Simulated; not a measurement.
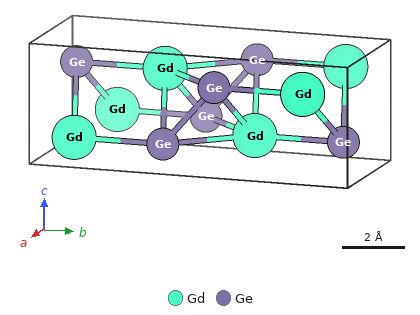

**Figure 1.** The structure as given in the input (ball-and-stick view of the cell 2 times as large as that of the calculation, set on its symmetry axes, seen slightly off an axis). An atom can appear more than once, as a periodic image. Near neighbours in the periodic cell (some may lie outside the picture): Gd has 7 Ge at 3.01 to 3.22 Å; Ge has 7 Gd at 3.01 to 3.22 Å and 2 Ge at 2.66 Å.

# Run report: GdGe, single-point calculation (part 1 of 2)

- system: GdGe (4 atoms in the cell)
- method: DFT, PBE+U, PAW with the program's default frozen-core files, scalar-relativistic, Ueff = 4 eV on Gd f, spin-polarised

The structure derives from a Materials Project entry. It belongs to a series of runs on one base structure; here: second moment reversed; U = 4 eV on Gd f, PAW files. Figures and captions count atoms from 1; the log counts them from 0 in places.

The input
```yaml
crystal:
  lattice:
    - [2.1467476083, -5.4358715567, 0.0]
    - [2.1467476083, 5.4358715567, 0.0]
    - [0.0, 0.0, 4.00180246]
  atoms:
    - { symbol: Gd, position: [0.14087884, 0.85912116, 0.75], spin: 7.0 }
    - { symbol: Gd, position: [0.85912116, 0.14087884, 0.25], spin: -7.0 }
    - { symbol: Ge, position: [0.41955526, 0.58044474, 0.75] }
    - { symbol: Ge, position: [0.58044474, 0.41955526, 0.25] }
magnetization:
  spin_polarized: true
kpoints:
  mp_grid: { grid: [6, 6, 6] }
scf:
  occupations: { method: fermi_dirac, width: 0.03 }
hamiltonian:
  xc: pbe
  pseudopotentials: { kind: paw }
  hubbard: { sites: [{ species: Gd, l: f, u_eff: 4 }] }
output:
  forces: true
  stress: true
  eigenvalues: true
  hubbard: { sites: [{ species: Gd, l: f }] }
  populations: true
  dos: { projected: true, de: 0.1, e_range: [-10, 8] }
  write_density: true
  write_potential: true
  elf: true
  volumetric_format: npy
```

Run as:
```bash
dft run input.yaml --threads 2 --pin off --max-ram 6144MiB --backend cpu --events-out ev --progress --plain --runs-dir out
```

The program's output
```
Gd: projections on atomic orbitals take those of the free atom [Kr 4d10] 4f7 5s2 5p6 5d1 6s2, of charge +0.00 (hamiltonian.pseudopotentials.projection_atoms); the dataset's partial waves leave at most 2.5e-4 of an orbital's norm unspanned inside its sphere
Ge: projections on atomic orbitals take those of the free atom [Ar] 3d10 4s2 4p2, of charge +0.00 (hamiltonian.pseudopotentials.projection_atoms); the dataset's partial waves leave at most 1.2e-6 of an orbital's norm unspanned inside its sphere
Engine: dft, aarch64-unknown-linux-gnu
Pseudopotentials: kind: paw
Pseudopotential: Gd, paw, valence charge 18, recommended cutoff 420 eV (normal), Gd.paw
Pseudopotential: Ge, paw, valence charge 14, recommended cutoff 420 eV (normal), Ge.paw
Functional definition: PBE
  parameter kappa = 0.804
  parameter beta = 0.06672455060314922
  exchange = pbe_x(kappa = kappa, mu = beta*pi^2/3)
  correlation = pbe_c(beta = beta)
Crystal: 4 atoms, lattice volume = 93.398 Å³
Basis set: ecut = 420 eV, 1837 PW (Γ), exchange–correlation on 80×80×54 points (8 copies of the dense FFT grid, shifted against one another)
Bands: 47, of which v1, the nominal top of the filled ones, is band 32 counted from 1 (31 counted from 0)
Symmetry: 4 space group operations
Space group: Amm2 (ITA 38), of the structure as read, at distance tolerance 4.5e-5 Å
Magnetic group: BNS 63.460 (UNI 558), of the structure as read, at distance tolerance 4.5e-5 Å
k-points: 52 of 216 (time reversal used)
Non-local potential: Gd, projectors of the file, l = 0: 3, l = 1: 2, l = 2: 2, l = 3: 3
Non-local potential: Ge, projectors of the file, l = 0: 2, l = 1: 2, l = 2: 3, l = 3: 1
PAW form: soft (Blöchl's): semilocal exchange-correlation on the pseudo side does not see the compensation charge
PAW one-centre angular grid: Gd, 590 points (default); XC on 64 Gauss nodes
PAW one-centre angular grid: Ge, 590 points (default); XC on 64 Gauss nodes
Initial density: superposition of atomic densities (chi_scale 0.1, normalization cell, long waves kept (reshape's long-wave potential 0.01 eV rms))
Starting moments: Σ|m| = 14 μB on 2 of 4 sites
Starting magnetic order: antiferromagnet; an inversion exchanges its spin sublattices: spin-degenerate at every k-point
Initial wavefunctions: pseudopotential atomic-orbital guess
Functional: x = pbe(κ = 0.804, μ = 0.2195149727645171), c = pbe(β = 0.06672455060314922)
SCF iter   1: F=—  HF=-27257.410237 eV  |F-HF|=—  |Δ(HF+E_count)|=         —  Δρ=3.24e-2 (↑3.24e-2 ↓3.24e-2)  dr2=4.05e0  dr2_m=4.07e-1  M=0.000 μB ∫|m|=14.244 μB  β_m=0.30  ethr=3.10e-3  ⟨swp⟩=4.8  Hψ=15850  notcnv=0  defer=234
Mixer restart at iter 1: flushing history
preconditioner: auto → Kerker (q_TF=auto, 2.562 Å⁻¹)  [metal: Δε(μ)=0.007 eV  Ē_g=15.643 eV  σ=0.030 eV  W_gap=0.06  n_scr=26 (ndim 8)  ℏωp=29.8 eV  f_vac=0.000  D(μ)=5.39/eV (n_scr^D=46)]
spin=Collinear: Kerker preconditioning applied to the charge; magnetization (m = ρ↑ − ρ↓) channel mixes plain (no charge-response kernel on spin).
SCF iter   2: F=—  HF=-27256.917471 eV  |F-HF|=—  |Δ(HF+E_count)|=   4.93e-1  Δρ=2.52e-2 (↑2.52e-2 ↓2.52e-2)  dr2=1.96e0  dr2_m=2.86e-1  M=-0.000 μB ∫|m|=14.324 μB  β_m=0.64  ethr=3.10e-3  ⟨swp⟩=3.1  Hψ=9588  notcnv=0  defer=210
SCF iter   3: F=—  HF=-27257.496196 eV  |F-HF|=—  |Δ(HF+E_count)|=   5.79e-1  Δρ=9.88e-3 (↑9.88e-3 ↓9.88e-3)  dr2=1.76e-1  dr2_m=5.39e-2  M=0.000 μB ∫|m|=14.524 μB  β_m=0.66  ethr=3.06e-3  ⟨swp⟩=3.0  Hψ=8589  notcnv=0  defer=210
SCF iter   4: F=—  HF=-27257.556274 eV  |F-HF|=—  |Δ(HF+E_count)|=   6.01e-2  Δρ=3.08e-3 (↑3.08e-3 ↓3.08e-3)  dr2=2.78e-2  dr2_m=4.99e-3  M=0.000 μB ∫|m|=14.555 μB  β_m=0.68  ethr=2.75e-4  ⟨swp⟩=3.0  Hψ=10708  notcnv=0  defer=668
SCF iter   5: F=—  HF=-27257.562846 eV  |F-HF|=—  |Δ(HF+E_count)|=   6.57e-3  Δρ=1.24e-3 (↑1.24e-3 ↓1.24e-3)  dr2=7.39e-3  dr2_m=2.06e-4  M=0.000 μB ∫|m|=14.554 μB  β_m=0.84  ethr=4.34e-5  ⟨swp⟩=3.0  Hψ=9652  notcnv=0  defer=668
SCF iter   6: F=—  HF=-27257.561074 eV  |F-HF|=—  |Δ(HF+E_count)|=   1.77e-3  Δρ=4.17e-4 (↑4.17e-4 ↓4.17e-4)  dr2=3.83e-4  dr2_m=8.76e-6  M=0.000 μB ∫|m|=14.561 μB  β_m=0.86  ethr=1.15e-5  ⟨swp⟩=2.2  Hψ=9126  notcnv=0  defer=668
SCF iter   7: F=—  HF=-27257.561373 eV  |F-HF|=—  |Δ(HF+E_count)|=   2.99e-4  Δρ=1.55e-4 (↑1.54e-4 ↓1.55e-4)  dr2=9.97e-5  dr2_m=7.80e-6  M=0.000 μB ∫|m|=14.560 μB  β_m=0.80  ethr=5.99e-7  ⟨swp⟩=2.1  Hψ=9108  notcnv=0  defer=662
SCF iter   8: F=—  HF=-27257.561291 eV  |F-HF|=—  |Δ(HF+E_count)|=   8.20e-5  Δρ=1.30e-4 (↑1.30e-4 ↓1.30e-4)  dr2=2.97e-5  dr2_m=6.28e-6  M=0.000 μB ∫|m|=14.561 μB  β_m=0.90  ethr=1.56e-7  ⟨swp⟩=2.0  Hψ=9034  notcnv=0  defer=662
SCF iter   9: F=—  HF=-27257.561312 eV  |F-HF|=—  |Δ(HF+E_count)|=   2.06e-5  Δρ=2.51e-5 (↑2.49e-5 ↓2.51e-5)  dr2=1.33e-6  dr2_m=3.24e-7  M=0.000 μB ∫|m|=14.561 μB  β_m=0.95  ethr=4.64e-8  ⟨swp⟩=2.0  Hψ=8250  notcnv=0  defer=662
SCF iter  10: F=—  HF=-27257.561313 eV  |F-HF|=—  |Δ(HF+E_count)|=   1.29e-6  Δρ=5.57e-6 (↑5.57e-6 ↓5.45e-6)  dr2=8.31e-8  dr2_m=8.97e-9  M=-0.000 μB ∫|m|=14.561 μB  β_m=0.97  ethr=2.08e-9  ⟨swp⟩=2.0  Hψ=8338  notcnv=0  defer=652
SCF iter  11: F=-27257.561313 eV  HF=-27257.561313 eV  |F-HF|=4.13e-9  |Δ(HF+E_count)|=   8.71e-8  Δρ=1.10e-6 (↑1.10e-6 ↓1.07e-6)  dr2=3.93e-9  dr2_m=1.16e-10  M=0.000 μB ∫|m|=14.561 μB  ethr=1.30e-10  ⟨swp⟩=14.7  Hψ=38397  notcnv=0
SCF 1 converged in 11 iterations: F = -27257.561313 eV  dr2 = 3.93e-9
  greatest PAW one-centre occupation: 0.998 electrons in one spin orbital (limit 2), on the Gd atom at site 0 (counted from 0), in its partial waves of l = 0
```

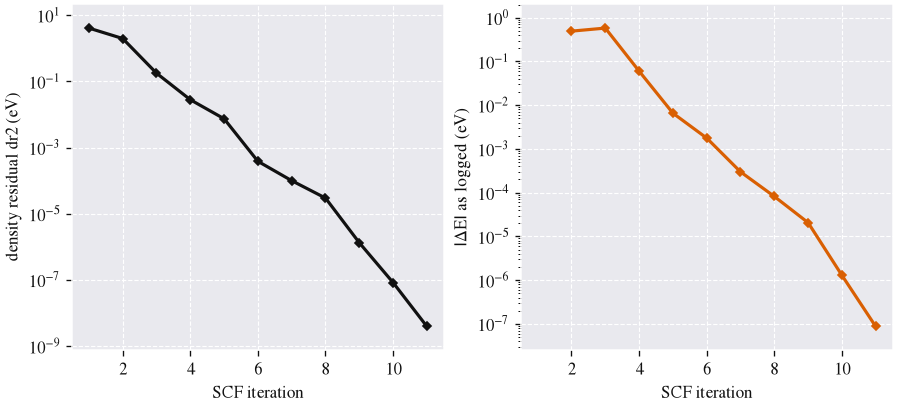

**Figure 2.** Convergence of the self-consistent field: density residual dr2 and size of the energy change against the SCF iteration. The residual falls at every step.

```
WARN: an SCF from ferromagnetic starting moments (-7.00, -7.00, 0.00, 0.00 Bohr magnetons, atom by atom) was not made, by what the run has read of turns of its moments that order reads lower: the deck asks for what bars it, or types moments that do (magnetization.spin_polarized, in the input reference, names some of the keys), or the run goes by scf.lower_state_search: light, the default, which as a rule tries one only behind a close that has lost an order of both signs, or on which an open d or half-filled 4f shell of a PAW file has lost a moment that was set nearer to Hund's than to what is left; or, under a Hubbard U, one that names an f shell that the input leaves bare beside given moments, or a larger moment for a shell of low spin that is given one. standard, with a start from the atoms, tries one behind each close (in a relaxation, ahead of its steps or at their end). To set out from that order, type those moments (crystal.atoms[].spin; where shells were raised to Hund's moment, beside crystal.symmetry.detect: false) under scf.lower_state_search: light. The bands of the close that named these starting moments, or of the one ahead of a search that led to it (under cold or Methfessel-Paxton smearing those of the Gaussian ahead of it) read a cost of -35.90 meV for the turn to them, carried on from a small turn
SCF converged after 11 iterations
Magnetization: 0.0000 μB (32.0000 up, 32.0000 down)
Absolute magnetization: 14.5610 μB (∫|ρ↑−ρ↓|, with the PAW one-centre terms)
Spin contamination: 7.0767 ħ² per cell (⟨S²⟩ above its minimum at these occupations)
Per-site moments (μB) at R_I (Å): [(7.093377019396611, 1.240508389142409), (-7.09337367592299, 1.240508389142409), (0.009140658370464898, 1.096282547340243), (-0.00914073648235738, 1.096282547340243)]
Free energy (F): -27257.561313 eV
Harris-Foulkes:  -27257.561313 eV  (|F-HF|=4.13e-9)
Internal energy: -27257.550650 eV  (E = F + TS)
E sigma→0 (E₀):  -27257.555982 eV
Entropy (-TS):   -0.010663 eV (-2.666 meV/atom)
Fermi energy:    13.164377 eV
--- Per-component energies (eV) ---
  E_band       = -221.819010
  E_kinetic    = 1036.329700
  E_local      = -8295.197372  (includes V_loc(G=0)·N_el)
  E_nonlocal   = 1404.562739
  E_hartree    = 3563.796994
  E_xc         = -622.513418
  E_vxc        = -641.450592  (∫ρ·V_xc dr)
  E_hubbard    = 0.119709  (on-site DFT+U / exact-exchange correction)
  E_vhub       = -27.838362  (the Hubbard potential's part of the band-sum identity)
  E_paw        = -16933.017949  (= ΣΔE_a)
  E_vpaw       = -825.816990  (= ΣTr[D̂ρ^β])
  E_aug_tail   = 0.000594  (compensation charges beyond the density's cutoff)
  E_ewald      = -7411.631648
  E_smearing   = -0.010663  (= −TS)
  E_closure    = -0.000000  (closes the sum)
  Σ components = -27257.561313   (vs F -27257.561313, Δ=0.00e0)
--- Forces (eV/Å), atoms counted from 1 ---
  atom   1  Gd     0.00000000     0.16451418    -0.00000000
  atom   2  Gd    -0.00000000    -0.16450800     0.00000000
  atom   3  Ge    -0.00000000     0.21118926    -0.00000000
  atom   4  Ge     0.00000000    -0.21119034     0.00000000
  max |Σ_I F_I| component: 5.10e-6 eV/Å
--- Stress (GPa, compression-positive) ---
        1.554077      -0.000000      -0.000000
       -0.000000       0.585722       0.000000
       -0.000000       0.000000       1.225346
  P = ⅓ Tr σ = 1.1217 GPa (11.217 kbar)
--- Band table (eV; the first three rows and the last of 104) ---
  k-point 0 ↑: bands = ["-32.0268", "-28.9025", "-11.0901", "-11.0444", "-10.9873", "-10.9751", "-10.9562", "-10.9547", "-10.9369", "-10.9299", "-10.9039", "-10.8950", "-9.4593", "-9.4051", "-9.3280", "-7.1577", "-7.1165", "-7.0245", "2.4476", "6.1928", "6.2481", "6.2548", "6.2551", "6.2640", "6.2700", "6.2826", "6.3195", "10.5985", "11.3326", "11.8676", "12.1160", "13.6652", "13.9747", "14.5670", "15.2730", "15.3162", "15.3238", "15.4297", "15.4729", "15.6794", "15.6861", "15.8076", "15.9531", "16.5169", "16.5550", "16.5569", "16.9407"]
  k-point 1 ↑: bands = ["-32.0254", "-28.9007", "-11.0835", "-11.0360", "-10.9949", "-10.9818", "-10.9650", "-10.9587", "-10.9342", "-10.9249", "-10.9060", "-10.8969", "-9.4523", "-9.3928", "-9.3647", "-7.1585", "-7.1056", "-7.0794", "2.7300", "6.1156", "6.2539", "6.2575", "6.2626", "6.2648", "6.2703", "6.2742", "6.4197", "10.3254", "10.8350", "11.2137", "13.0515", "13.0936", "13.3152", "14.3673", "14.8341", "15.4132", "15.4450", "15.5024", "15.5507", "15.6293", "15.6372", "16.0396", "16.1165", "16.5107", "16.5459", "17.0735", "18.3725"]
  k-point 2 ↑: bands = ["-32.0227", "-28.8971", "-11.0637", "-11.0149", "-11.0058", "-11.0034", "-10.9828", "-10.9702", "-10.9278", "-10.9199", "-10.9084", "-10.9017", "-9.4384", "-9.4369", "-9.3683", "-7.1875", "-7.1590", "-7.0837", "3.5231", "5.7489", "6.2561", "6.2589", "6.2609", "6.2667", "6.2754", "6.2841", "6.3709", "9.5128", "11.0645", "11.2103", "11.9101", "11.9805", "12.9671", "15.0001", "15.0648", "15.4568", "15.4736", "15.5215", "15.5664", "15.5948", "15.8212", "16.1145", "16.6527", "16.9548", "17.2674", "17.4700", "18.4330"]
```

Cost: the run behind this (4 atoms in its input) took 50 s of wall time on 2 threads of Arm Neoverse V1, with a peak memory of 0.71 GiB. The host was shared, so the time is rough. The program was a development build.
